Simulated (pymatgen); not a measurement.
# CdS with part of its S replaced by Se

Greenockite (CdS), hexagonal, space group P6₃mc (No. 186), with a = 4.150 Å and c = 6.737 Å. Kinematic patterns for Mo Kα radiation (0.7107 Å), with 5 %, 10 % and 50 % of the S atoms replaced at random by Se. Each pattern is scaled to its strongest line.

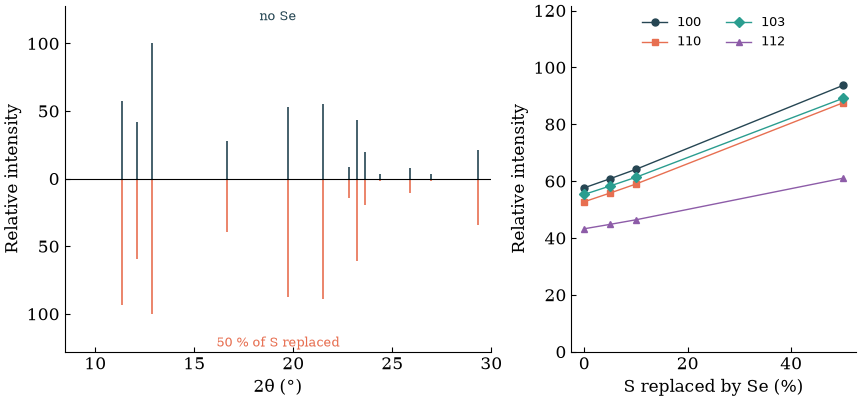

(100) at 11.35° changes most, from 58 % of the strongest line to 94 %. Se has 34 electrons, S 16, so the site scatters X-rays more strongly, and lines in which it adds to or cancels the other atoms grow or fade. The cell was kept fixed, so the lines stay where they are; in a real solid solution the lattice constants would change too and shift them.

Values given without a source come from calculations.

Run times and hardware (pymatgen, X-ray powder pattern, CdS): 4 runs, 1.3 to 1.4 s each, on 1 thread of Arm Neoverse V2, shared host.
